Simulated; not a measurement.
# ZnCdS₂: electron bands

ZnCdS₂ (space group P3m1, No. 156); a = 3.886 Å and c = 6.457 Å. The bands below were computed with LDA (a plane-wave cutoff of 420 eV and 9 × 9 × 4 k-points). Dots are the computed points. Zero is the top of the valence band.

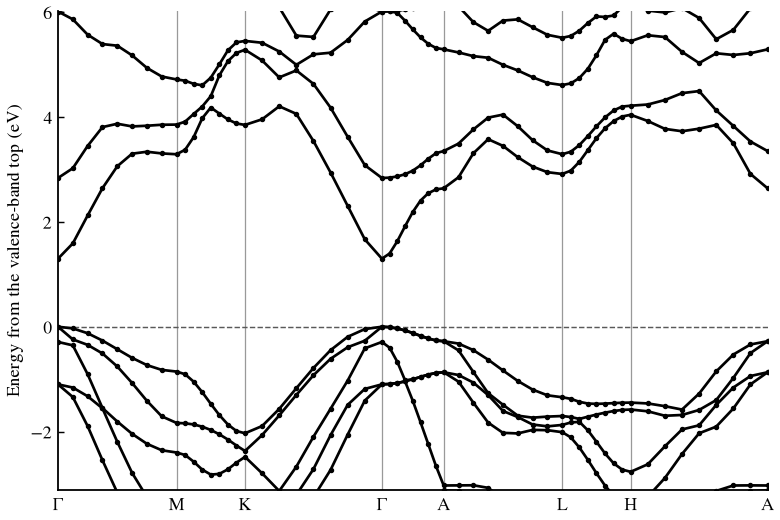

Both band edges lie at Γ on this path. The gap is 1.30 eV and direct on this path, to within 0.01 eV. LDA as a rule gives too small a gap, so the measured one is probably larger. Spin–orbit coupling isn't included. Whether ZnCdS₂ takes this structure at room conditions isn't tested here.

| point | highest filled (eV) | lowest empty (eV) | difference (eV) |
| --- | --- | --- | --- |
| Γ | 0.00 | 1.30 | 1.30 |
| M | −0.85 | 3.29 | 4.14 |
| K | −2.03 | 3.85 | 5.88 |
| A | −0.28 | 2.64 | 2.92 |
| L | −1.34 | 2.91 | 4.26 |
| H | −1.45 | 4.04 | 5.49 |

Measured cost of the runs behind these results (LDA, ZnCdS2, 4 atoms, k-mesh 9×9×4, cutoff 420 eV), all on 2 threads of Intel Xeon 6975P-C (Granite Rapids), shared host:

| run | dense mesh | wall time |
| --- | --- | --- |
| cell relaxation | – | 14 s |
| SCF, dense-mesh levels and bands, from a saved state | 18×18×10 | 27 s |
